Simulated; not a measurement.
# Free energy of HfS₂ against volume

HfS₂ in the trigonal space group P3̄m1. Phonons at six volumes (PBEsol) give the vibrational free energy that is added to the static energy. Triangles mark the minima; the curves are shifted so that they don't overlap.

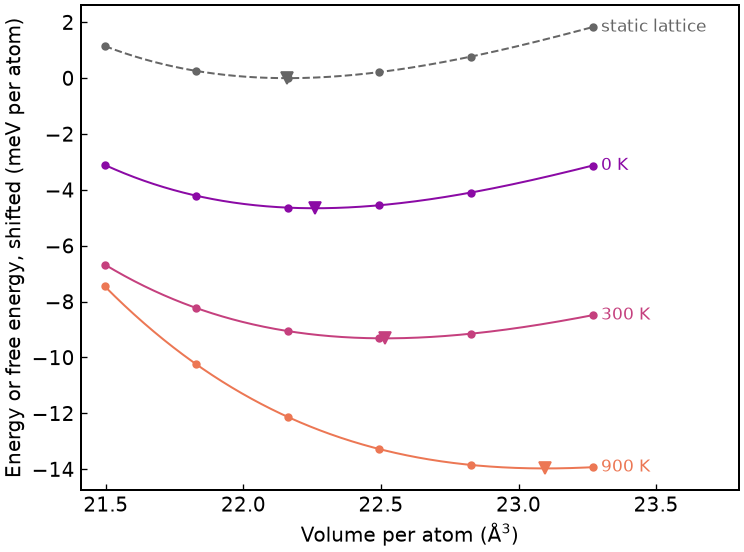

Zero-point vibrations alone move the best volume from 22.16 to 22.26 Å³ per atom, by 0.46 %. At 900 K the minimum lies at 23.10 Å³, 3.8 % above that at 0 K. Where phonons soften on expansion, a larger volume gains entropy, and with temperature that outweighs the elastic cost.

Its layers are held together partly by dispersion forces, which PBEsol leaves out, so spacings and soft modes between them are uncertain.

Values given without a source come from calculations.

Measured cost: 16 s on 1 × NVIDIA GB200 (shared by up to 2 runs) with 18 threads of Arm Neoverse V2, shared host (DFPT phonons, PBEsol, HfS2, 3 atoms, k-mesh 9×9×6, cutoff 420 eV, q-mesh 3×3×2).
